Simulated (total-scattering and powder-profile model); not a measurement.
# When intensities mislead: texture in LiBi₃Cl₂O₄

LiBi₃Cl₂O₄ in the orthorhombic space group Amm2, with a = 5.514 Å, b = 5.514 Å and c = 12.346 Å (computed by DFT). The lines were simulated for Cu Kα₁ radiation, once for crystallites that point in all directions alike and once for a sample with a preferred orientation. Lines that stand closer than their width are drawn as one, and each pattern is scaled to its own strongest.

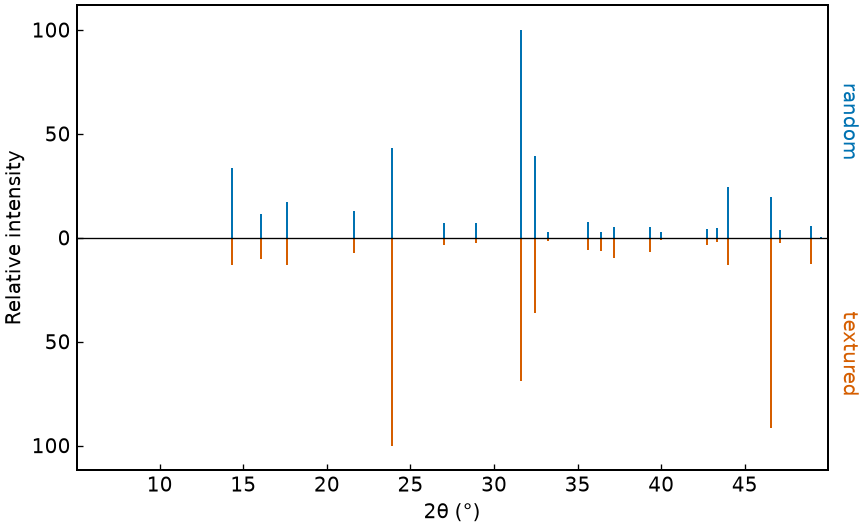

(220) at 46.5° changes most, from 20 % to 91 % of the strongest peak. The texture follows the March–Dollase function with parameter 0.5, under 1: crystallites lie mostly with (110) planes parallel to the sample's surface, as plates do, and reflections of planes near to them gain. The run says nothing on whether this crystal structure is the stable one.
